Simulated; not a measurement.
# Al2O3 (Corundum): how G0W0 depends on its starting point

Aim: G0W0 for Al2O3 (Corundum) on several starting functionals, at one mesh, band count and screening cutoff.

Main program and level: unnamed code; G0W0 on several functionals, plane waves, PAW.

In doubt: masses and optical values from hybrid runs of this build are listed as unsure (step 4), which bears on the screening that GW takes from such a start.

### 1. The starting structure

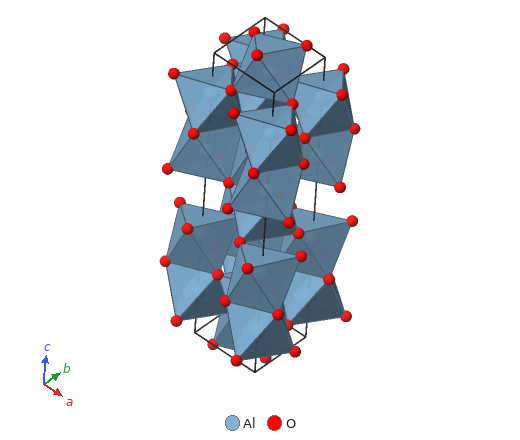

The starting structure, seen slightly off an axis (aluminium light blue, oxygen red). This picture shows the conventional cell, with its axes. Some periodic images of atoms are drawn too.

The cell and positions come from the Crystallography Open Database and are kept as given unless a step says otherwise. The default PAW set here is soft_2. Its files were made with PBE.

### 2. G0W0 on PBE

Now the one-shot GW correction: screening in the RPA, then the self-energy of the levels asked for.

This step: G0W0 on PBE, plane waves, PAW.

The input, input.yaml:

```yaml
crystal:
  lattice:
    - [2.38025, 1.3742379782, 4.3318666667]
    - [-2.38025, 1.3742379782, 4.3318666667]
    - [0.0, -2.7484759565, 4.3318666667]
  atoms:
    - { symbol: Al, position: [0.35216, 0.35216, 0.35216] }
    - { symbol: Al, position: [0.14784, 0.14784, 0.14784] }
    - { symbol: Al, position: [0.64784, 0.64784, 0.64784] }
    - { symbol: Al, position: [0.85216, 0.85216, 0.85216] }
    - { symbol: O, position: [0.55668, 0.94332, 0.25] }
    - { symbol: O, position: [0.25, 0.55668, 0.94332] }
    - { symbol: O, position: [0.94332, 0.25, 0.55668] }
    - { symbol: O, position: [0.44332, 0.05668, 0.75] }
    - { symbol: O, position: [0.75, 0.44332, 0.05668] }
    - { symbol: O, position: [0.05668, 0.75, 0.44332] }
kpoints:
  mp_grid: { grid: [4, 4, 4] }
hamiltonian:
  xc: pbe
scf:
  occupations: { method: fixed }
gw:
  n_empty_bands: 466
  ecut_chi: 180.0
  qp_bands: [v3, c3]
  qp_kpoints: band_edges
  screening: { model: contour_deformation }
```

The run is started by

```sh
> dft run input.yaml --threads 3 --pin off --max-ram 92160MiB --backend cuda --events-out ev --progress --plain --runs-dir out --devices 1 --max-vram 13GiB  # rebuilt from the run's record
```

Numbers of over 12 decimals in the logs are rounded to 6 here.

Output:

```text
GPUs: using 1 of 1 available (devices: 1).
Engine: dft, x86_64-unknown-linux-gnu
Pseudopotentials: kind: paw
Pseudopotential: Al, paw, valence charge 3, recommended cutoff 420 eV (normal), Al.paw
Pseudopotential: O, paw, valence charge 6, recommended cutoff 420 eV (normal), O.paw
Functional definition: PBE
  parameter kappa = 0.804
  parameter beta = 0.066725
  exchange = pbe_x(kappa = kappa, mu = beta*pi^2/3)
  correlation = pbe_c(beta = beta)
device memory: the entry about to start is reckoned to put 1.7 GiB on a device that reports 44.5 GiB free (of which the cap on the GPU budget leaves the run 13.0 GiB)
GPU FFT provider: cuFFT
GPU libraries: cuBLAS 13.8.2, cuFFT 12.4.0, cuSOLVER 12.3.4
Crystal: 10 atoms, lattice volume = 85.018 Å³
Basis set: ecut = 420 eV, 1653 PW (Γ)
Bands: 34, of which v1, the nominal top of the filled ones, is band 24 counted from 1 (23 counted from 0)
Symmetry: 12 space group operations
Space group: R-3c (ITA 167), of the structure as read, at distance tolerance 4.4e-5 Å
k-points: 13 of 64
Non-local potential: Al, projectors of the file, l = 0: 2, l = 1: 2, l = 2: 1
Non-local potential: O, projectors of the file, l = 0: 2, l = 1: 2, l = 2: 1
PAW form: soft (Blöchl's): semilocal exchange-correlation on the pseudo side does not see the compensation charge
PAW one-centre angular grid: Al, 110 points (default); XC on 64 Gauss nodes
PAW one-centre angular grid: O, 110 points (default); XC on 64 Gauss nodes
Initial density: superposition of atomic densities (neutral atoms: chi_scale 0, normalization atom), corrected by the library's trained network
Initial wavefunctions: pseudopotential atomic-orbital guess
GPU buffer pool allocated for 46656 grid points (all kernels)
GPU transforms: local potential and band sums: pruned to the plane-wave sphere, on 36×36×36
Functional: x = pbe(κ = 0.804, μ = 0.219515), c = pbe(β = 0.066725)
SCF iter   1: F=—  HF=-5569.548618 eV  |F-HF|=—  |Δ(HF+E_count)|=         —  Δρ=1.69e-3  dr2=1.16e-3  ethr=1.77e-3  ⟨swp⟩=5.3  Hψ=1777  notcnv=0  defer=87
preconditioner: auto → Resta (q_TF=auto, 2.480 Å⁻¹)  ε∞=3.5  [insulator: Δε(μ)=6.209 eV  Ē_g=17.621 eV  n_scr=20 (ndim 8)  ℏωp=27.9 eV  f_vac=0.000  ε∞_Penn≈3.5]
SCF iter   2: F=—  HF=-5569.550190 eV  |F-HF|=—  |Δ(HF+E_count)|=   1.57e-3  Δρ=8.67e-4  dr2=2.49e-4  ethr=2.42e-6  ⟨swp⟩=2.1  Hψ=885  notcnv=0  defer=104
SCF iter   3: F=—  HF=-5569.550790 eV  |F-HF|=—  |Δ(HF+E_count)|=   6.00e-4  Δρ=2.46e-4  dr2=2.78e-5  ethr=5.20e-7  ⟨swp⟩=2.0  Hψ=656  notcnv=0  defer=104
SCF iter   4: F=—  HF=-5569.550832 eV  |F-HF|=—  |Δ(HF+E_count)|=   4.24e-5  Δρ=4.77e-5  dr2=1.01e-6  ethr=5.79e-8  ⟨swp⟩=2.0  Hψ=628  notcnv=0  defer=88
iter 5 did not close the SCF: its close was put off for the readings that it lacked (scf_convergence_deferred on its scf_iter line)
SCF iter   5: F=-5569.550833 eV  HF=-5569.550833 eV  |F-HF|=1.08e-8  |Δ(HF+E_count)|=   1.09e-6  Δρ=9.38e-6  dr2=3.27e-8  ethr=2.10e-9  ⟨swp⟩=2.0  Hψ=704  notcnv=0  defer=90
SCF iter   6: F=-5569.550833 eV  HF=-5569.550833 eV  |F-HF|=1.32e-9  |Δ(HF+E_count)|=   2.51e-9  Δρ=2.09e-6  dr2=2.10e-9  ethr=6.81e-11  ⟨swp⟩=10.0  Hψ=2376  notcnv=0
SCF 1 converged in 6 iterations: F = -5569.550833 eV  dr2 = 2.10e-9
  greatest PAW one-centre occupation: 0.859 electrons in one spin orbital (limit 2), on the O atom at site 9 (counted from 0), in its partial waves of l = 0
device memory: the entry about to start is reckoned to put 2.3 GiB on a device that reports 46.4 GiB free (of which the cap on the GPU budget leaves the run 13.0 GiB)
NSCF: frozen V_eff on 13 k-points
the band table was solved once the SCF had ended and its energy, with any forces and stress, was formed, with the checks that follow a solve (1789 applications of the Hamiltonian). They found nothing against the state; the energy, forces and stress were not computed again (output.eigenvalues in the input reference)
device memory: the entry about to start is reckoned to put 4.5 GiB on a device that reports 45.3 GiB free (of which the cap on the GPU budget leaves the run 13.0 GiB)
NSCF: frozen V_eff on 13 k-points
G₀W₀ screening: q 1/13
[... further progress lines ...]
device memory: the entry about to start is reckoned to put 0.5 GiB on a device that reports 49.8 GiB free (of which the cap on the GPU budget leaves the run 13.0 GiB)
NSCF: frozen V_eff on 1 k-points
device memory: the entry about to start is reckoned to put 0.5 GiB on a device that reports 49.8 GiB free (of which the cap on the GPU budget leaves the run 13.0 GiB)
NSCF: frozen V_eff on 1 k-points
device memory: the entry about to start is reckoned to put 0.5 GiB on a device that reports 49.8 GiB free (of which the cap on the GPU budget leaves the run 13.0 GiB)
NSCF: frozen V_eff on 1 k-points
SCF converged after 6 iterations
Free energy (F): -5569.550833 eV
Harris-Foulkes:  -5569.550833 eV  (|F-HF|=1.32e-9)
Internal energy: -5569.550833 eV  (E = F + TS)
E sigma→0 (E₀):  -5569.550833 eV
Fermi energy:    7.750965 eV
--- Per-component energies (eV) ---
  E_band       = 66.968517
  E_kinetic    = 1184.755987
  E_local      = -1979.100557  (includes V_loc(G=0)·N_el)
  E_nonlocal   = 324.570045
  E_hartree    = 734.071986
  E_xc         = -613.960366
  E_vxc        = -697.572498  (∫ρ·V_xc dr)
  E_paw        = -2822.172533  (= ΣΔE_a)
  E_vpaw       = -233.842790  (= ΣTr[D̂ρ^β])
  E_aug_tail   = 0.015174  (compensation charges beyond the density's cutoff)
  E_ewald      = -2397.730569
  E_smearing   = -0.000000  (= −TS)
  E_closure    = 0.000000  (closes the sum)
  Σ components = -5569.550833   (vs F -5569.550833, Δ=0.00e0)
--- Band table (eV; the first three rows and the last of 13) ---
  k-point 0: bands = [... 20 lower, 7.2534, 7.7066, 7.7066, 7.7510, 13.9678, 16.9106, 18.5127, 19.2898, ... 6 higher]
  k-point 1: bands = [... 20 lower, 6.9864, 7.3014, 7.5967, 7.6382, 15.2220, 17.8162, 17.9062, 18.5498, ... 6 higher]
  k-point 2: bands = [... 20 lower, 6.8416, 6.8416, 7.4771, 7.4771, 17.2217, 17.2217, 17.4052, 17.4052, ... 6 higher]
  k-point 12: bands = [... 20 lower, 7.3684, 7.3684, 7.3684, 7.3684, 16.4293, 16.4293, 18.8590, 18.8590, ... 6 higher]
--- G₀W₀: contour deformation, 6 samples at zero and on the imaginary axis and 2 off it, 64 q-points, 466 empty bands' worth ---
  eigenvalues of the whole cell's RPA ε∞ on this k-mesh (on a slab, of 1 + 4πα/V) = 3.0577, 3.0886, 3.0886; static W/v taken at q = 0 is 0.324794
  bands read: the sum over 490 bands ends inside a degenerate multiplet in 1 slot, whose members it reads at an even weight; the widest, k=12: bands 489 to 492 (counted from 1) at 2/4 each
  gw.qp_kpoints: band_edges: 11 of 13 stored k-points solved, in 1 pass; an edge of the gap read off the rows below is read off those points alone
    valence top: of the k-points left out ik 10 came nearest to being solved in a further pass, in band 24 (counted from 1, as in the quasiparticle table): it holds the edge there only if its correction is more favourable than any solved in that band by at least 0.513 eV; those differ by 0.106 eV
    conduction bottom: of the k-points left out ik 10 came nearest to being solved in a further pass, in band 25 (counted from 1, as in the quasiparticle table): it holds the edge there only if its correction is more favourable than any solved in that band by at least 2.658 eV; those differ by 0.368 eV
    ik  band        ε_KS         Σx   Σc(E_QP)       V_xc       Z   E_QP_lin       E_QP  E_QP is
     0    22      7.7066   -26.9900     4.1000   -21.3928  0.8059     6.1945     6.2095  root
     0    23      7.7066   -26.9900     4.1000   -21.3928  0.8059     6.1945     6.2095  root
     0    24      7.7510   -26.9138     4.0481   -21.3873  0.8065     6.2581     6.2726  root
     0    25     13.9678   -11.3835    -3.9732   -16.6328  0.8496    15.2510    15.2440  root
     0    26     16.9106    -7.9116    -4.4076   -13.5347  0.8552    18.1336    18.1261  root
     0    27     18.5127   -10.0280    -4.6721   -16.4078  0.8456    20.2371    20.2204  root
     1    22      7.3014   -26.5359     4.2428   -20.7076  0.8034     5.6978     5.7159  root
     1    23      7.5967   -26.8143     4.1565   -21.1261  0.8050     6.0488     6.0650  root
     1    24      7.6382   -26.8054     4.1275   -21.1611  0.8053     6.1057     6.1214  root
     1    25     15.2220   -11.9853    -4.0471   -17.4196  0.8427    16.6183    16.6093  root
     1    26     17.8162    -9.4428    -4.5431   -15.5046  0.8489    19.3474    19.3349  root
     1    27     17.9062    -8.6801    -4.5120   -14.5585  0.8477    19.2829    19.2726  root
     2    22      6.8416   -26.1453     4.3484   -20.1231  0.8018     5.1463     5.1677  root
     2    23      7.4771   -26.6211     4.2189   -20.8352  0.8039     5.8927     5.9102  root
     2    24      7.4771   -26.6211     4.2189   -20.8352  0.8039     5.8927     5.9102  root
     2    25     17.2217   -10.6074    -4.4247   -16.4907  0.8394    18.6921    18.6803  root
     2    26     17.2217   -10.6074    -4.4247   -16.4907  0.8394    18.6921    18.6803  root
     2    27     17.4052    -9.2525    -4.4916   -15.1779  0.8501    18.8500    18.8391  root
     3    22      7.1554   -26.3637     4.3237   -20.4132  0.8020     5.5090     5.5287  root
     3    23      7.4871   -26.6781     4.1225   -21.0193  0.8055     5.9345     5.9508  root
     3    24      7.5835   -26.8318     4.1553   -21.1425  0.8050     6.0333     6.0495  root
     3    25     15.4852   -11.9691    -4.0853   -17.4618  0.8416    16.9021    16.8926  root
     3    26     17.8853    -9.5193    -4.5528   -15.6005  0.8484    19.4263    19.4137  root
     3    27     17.9292    -8.6835    -4.5045   -14.5400  0.8466    19.2914    19.2812  root
[...]
9    26     17.2598   -11.6040    -4.4876   -17.6914  0.8367    18.8739    18.8596  root
     9    27     17.5566    -7.6726    -4.4106   -13.3048  0.8521    18.7862    18.7782  root
    12    22      7.3684   -26.7487     4.1953   -20.9898  0.8045     5.7876     5.8048  root
    12    23      7.3684   -26.7487     4.1953   -20.9898  0.8045     5.7876     5.8048  root
    12    24      7.3684   -26.7487     4.1953   -20.9898  0.8045     5.7876     5.8048  root
    12    25     16.4293   -10.5419    -4.3096   -16.2397  0.8433    17.8275    17.8175  root
    12    26     16.4293   -10.5419    -4.3096   -16.2397  0.8433    17.8275    17.8175  root
    12    27     18.8590    -7.1141    -4.6140   -13.0268  0.8560    20.1672    20.1578  root
```

Elapsed: 29 s, on 1 × NVIDIA H100 80GB HBM3 (shared by 6 runs) with 3 threads of AMD EPYC 7R13 (Zen 3), shared host; peak memory 1.7 GiB.

Numbers from this step:

```
bands summed                                 : 490
RPA ε∞ on this mesh (eigenvalues)            : 3.058, 3.089, 3.089
plane waves in the screening matrix          : 465
q-points in the mesh                         : 64
G0W0 gap on the mesh                         : 8.971 eV
k of the valence top                         : 0, 0, 0
k of the conduction bottom                   : 0, 0, 0
starting gap on the mesh                     : 6.217 eV
Z at the valence top                         : 0.8065
Z at the conduction bottom                   : 0.8496
least direct G0W0 gap on the computed points : 8.971 eV
```

The gap on the mesh goes from 6.22 eV to 8.97 eV, a correction of +2.75 eV. Between the two edge states, bare exchange in place of the xc potential would open the gap by 10.78 eV, and correlation takes back 8.02 eV.

### 3. G0W0 on r2SCAN

The same correction from a different start measures what one shot leaves open.

This step: G0W0 on r2SCAN, plane waves, PAW.

input.yaml, as its differences from that of step 2:

```diff
@@ -19,3 +19,3 @@
 hamiltonian:
-  xc: pbe
+  xc: r2scan
 scf:
```

Output:

```text
GPUs: using 1 of 1 available (devices: 1).
[...]
GPU FFT provider: cuFFT
GPU libraries: cuBLAS 13.8.2, cuFFT 12.4.0, cuSOLVER 12.3.4
Crystal: 10 atoms, lattice volume = 85.018 Å³
Basis set: ecut = 500 eV, 2169 PW (Γ), exchange–correlation on 160×160×160 points (64 copies of the dense FFT grid, shifted against one another)
Bands: 34, of which v1, the nominal top of the filled ones, is band 24 counted from 1 (23 counted from 0)
Symmetry: 12 space group operations
[...]
k-points: 13 of 64
[...]
GPU buffer pool allocated for 64000 grid points (all kernels)
[...]
SCF iter   1: F=—  HF=-5590.107227 eV  |F-HF|=—  |Δ(HF+E_count)|=         —  Δρ=8.10e-3  dr2=5.26e-2  dr2_τ=6.28e-1  ethr=1.77e-3  ⟨swp⟩=5.5  Hψ=1849  notcnv=0  defer=92
[...]
SCF iter   7: F=-5590.625833 eV  HF=-5590.625833 eV  |F-HF|=4.49e-8  |Δ(HF+E_count)|=   1.16e-6  Δρ=9.61e-6  dr2=7.91e-8  dr2_τ=1.53e-9  ethr=2.08e-10  ⟨swp⟩=11.5  Hψ=2597  notcnv=0
SCF 1 converged in 7 iterations: F = -5590.625833 eV  dr2 = 7.91e-8
[...]
NSCF: frozen V_eff on 13 k-points
[...]
G₀W₀ screening: q 1/13
[... further progress lines ...]
[...]
SCF converged after 7 iterations
Free energy (F): -5590.625833 eV
[...]
Internal energy: -5590.625833 eV  (E = F + TS)
E sigma→0 (E₀):  -5590.625833 eV
Fermi energy:    7.348932 eV
[...]
--- Band table (eV; the first three rows and the last of 13) ---
  k-point 0: bands = [... 20 lower, 6.8211, 7.2909, 7.2909, 7.3489, 14.4634, 17.4778, 19.2783, 19.9547, ... 6 higher]
  k-point 1: bands = [... 20 lower, 6.5523, 6.8790, 7.1775, 7.2252, 15.7266, 18.4900, 18.5071, 19.0974, ... 6 higher]
  k-point 2: bands = [... 20 lower, 6.4067, 6.4067, 7.0558, 7.0558, 17.7659, 17.7659, 18.0440, 18.0440, ... 6 higher]
  k-point 12: bands = [... 20 lower, 6.9425, 6.9425, 6.9425, 6.9425, 16.9595, 16.9595, 19.5014, 19.5014, ... 6 higher]
[...]
0    22      7.2909   -27.0254     3.8918   -21.8889  0.8198     6.0373     6.0462  root
     0    23      7.2909   -27.0254     3.8918   -21.8889  0.8198     6.0373     6.0462  root
     0    24      7.3489   -26.9660     3.8543   -21.8740  0.8203     6.1026     6.1113  root
     0    25     14.4634   -10.9514    -3.8645   -15.8860  0.8613    15.5379    15.5335  root
     0    26     17.4778    -7.6885    -4.2139   -12.8386  0.8664    18.4178    18.4140  root
     0    27     19.2783    -9.7148    -4.4337   -15.4084  0.8580    20.5459    20.5382  root
     1    22      6.8790   -26.5842     4.0252   -21.2251  0.8174     5.5341     5.5451  root
     1    23      7.1775   -26.8541     3.9421   -21.6339  0.8190     5.8897     5.8993  root
[...]
12    24      6.9425   -26.7850     3.9754   -21.5022  0.8185     5.6249     5.6351  root
    12    25     16.9595   -10.0971    -4.1417   -15.3855  0.8559    18.1120    18.1061  root
    12    26     16.9595   -10.0971    -4.1417   -15.3855  0.8559    18.1120    18.1061  root
    12    27     19.5014    -6.9009    -4.3727   -12.2010  0.8668    20.4330    20.4289  root
```

It took 20 s on 1 × NVIDIA H100 80GB HBM3 (shared by 6 runs) with 3 threads; peak memory 1.9 GiB.

Numbers from this step:

* bands summed: 490
* RPA ε∞ on this mesh (eigenvalues): 2.814, 2.842, 2.842
* plane waves in the screening matrix: 465
* q-points in the mesh: 64
* G0W0 gap on the mesh: 9.422 eV
* k of the valence top: 0, 0, 0
* k of the conduction bottom: 0, 0, 0
* starting gap on the mesh: 7.114 eV
* Z at the valence top: 0.8203
* Z at the conduction bottom: 0.8613
* least direct G0W0 gap on the computed points: 9.422 eV

Against the run with 4×4×4 mesh, 466 empty bands, screening to 180 eV on PBE, the gap moves by +0.45 eV, while the start moved by +0.90 eV.

### 4. G0W0 on HSE06

This step: G0W0 on HSE06, plane waves, PAW.

input.yaml, as its differences from that of step 3:

```diff
@@ -19,3 +19,3 @@
 hamiltonian:
-  xc: r2scan
+  xc: hse06
 scf:
```

Output:

```text
GPUs: using 1 of 1 available (devices: 1).
[...]
davidson cushion auto → on  (no smearing: the cushion is to keep the highest requested band from converging to the state above it; pin scf.eigensolver.cushion to override)
[...]
GPU FFT provider: cuFFT
GPU libraries: cuBLAS 13.8.2, cuFFT 12.4.0, cuSOLVER 12.3.4
Crystal: 10 atoms, lattice volume = 85.018 Å³
Basis set: ecut = 420 eV, 1653 PW (Γ)
[...]
1    22      5.9524   -26.5686     3.7776   -22.0488  0.8288     5.2074     5.2103  root
     1    23      6.2831   -26.8302     3.7015   -22.4174  0.8303     5.5693     5.5719  root
[...]
12    24      6.0374   -26.7573     3.7302   -22.2943  0.8299     5.3020     5.3047  root
    12    25     17.1011    -9.9867    -4.0593   -15.0859  0.8650    18.1452    18.1410  root
    12    26     17.1011    -9.9867    -4.0593   -15.0859  0.8650    18.1452    18.1410  root
    12    27     19.5536    -6.8958    -4.2916   -12.1355  0.8755    20.5053    20.5016  root
[key lines of the parts left out:]
Free energy (F): -5570.993534 eV
Fermi energy:    6.471765 eV
```

It took 58 s on 1 × NVIDIA H100 80GB HBM3 (shared by 6 runs) with 3 threads; peak memory 2 GiB.

This step gave:

```yaml
bands_summed: 490
rpa_eps_infinity_on_this_mesh_eigenvalues: 2.694, 2.715, 2.715
plane_waves_in_the_screening_matrix: 465
g0w0_gap_on_the_mesh: 9.774 eV
k_of_the_valence_top: 0, 0, 0
k_of_the_conduction_bottom: 0, 0, 0
starting_gap_on_the_mesh: 8.080 eV
least_direct_g0w0_gap_on_the_computed_points: 9.774 eV
```

Against the run with 4×4×4 mesh, 466 empty bands, screening to 180 eV on r2SCAN, the gap moves by +0.35 eV, while the start moved by +0.97 eV.

### 5. The starts together

All on the 4×4×4 mesh with 466 empty bands and screening to 180 eV. Times are wall times on 1 × NVIDIA H100 80GB HBM3 (shared by 6 runs) with 3 threads of AMD EPYC 7R13 (Zen 3), shared host, good to a factor of about two.

```
 start  starting gap (eV)  shift (eV)  G0W0 gap (eV)  RPA ε∞ (harmonic mean)  Z (valence, conduction)  time
   PBE               6.22       +2.75           8.97                    3.08               0.81, 0.85  29 s
r2SCAN               7.11       +2.31           9.42                    2.83               0.82, 0.86  20 s
 HSE06               8.08       +1.69           9.77                    2.71               0.83, 0.87  58 s
```

How the two edges are built up, in eV (the quasiparticle level is the starting level plus Σx plus Σc less Vxc):

| run | edge | start | Σx | Σc | Vxc | Z | QP |
| --- | --- | --- | --- | --- | --- | --- | --- |
| PBE | valence top | 7.75 | -26.91 | 4.05 | -21.39 | 0.81 | 6.27 |
| PBE | conduction bottom | 13.97 | -11.38 | -3.97 | -16.63 | 0.85 | 15.24 |
| r2SCAN | valence top | 7.35 | -26.97 | 3.85 | -21.87 | 0.82 | 6.11 |
| r2SCAN | conduction bottom | 14.46 | -10.95 | -3.86 | -15.89 | 0.86 | 15.53 |
| HSE06 | valence top | 6.47 | -26.95 | 3.62 | -22.65 | 0.83 | 5.79 |
| HSE06 | conduction bottom | 14.55 | -10.94 | -3.80 | -15.75 | 0.87 | 15.57 |

For a hybrid start, Vxc holds its share of exact exchange.

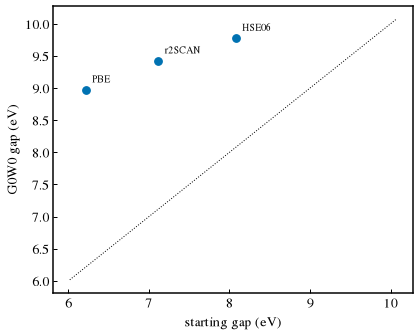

G0W0 gap against starting gap; on the dotted line the correction would vanish.

### 6. What came out

| Quantity | Value |
| --- | --- |
| G0W0@PBE | 8.97 eV (start 6.22 eV) |
| G0W0@r2SCAN | 9.42 eV (start 7.11 eV) |
| G0W0@HSE06 | 9.77 eV (start 8.08 eV) |
| known limits | not at the basis limit |

The starting gaps span 1.86 eV and the G0W0 gaps 0.80 eV. Between PBE and HSE06, 0.80 eV of the 1.86 eV survives, 43 %. HSE06 screens less than PBE (ε∞ 2.71 against 3.08). Of the 0.80 eV by which its G0W0 gap is higher, the correlation part gives +0.60 eV, and exchange with the one-particle terms, which follow the orbitals, +0.20 eV. The smallest correction, +1.69 eV, is on HSE06, the start nearest to reproducing itself. Bands and cutoff are finite, so the gap is not at the basis limit. The miss can reach some tenths of an eV and take either sign; the mesh is an error of its own.

[Paths, hosts, dates, memory and timing lines, banners, echoed tables and standing remarks are left out of the program output.]

[Logs are printed without paths, hosts, clocks, repeated set-up lines and the standing remarks that a program may print on its own settings, such as how far it seeks lower states.]

[Runs of the session that timed out or met a known fault of the program may be left out.]

[Cells called generated may have been cut or substituted from an entry of the Crystallography Open Database or the Materials Project.]

[Hosts, paths, dates, database ids (printed as entryN), source tags and the programs' standing remarks are cut or masked in the printed files.]
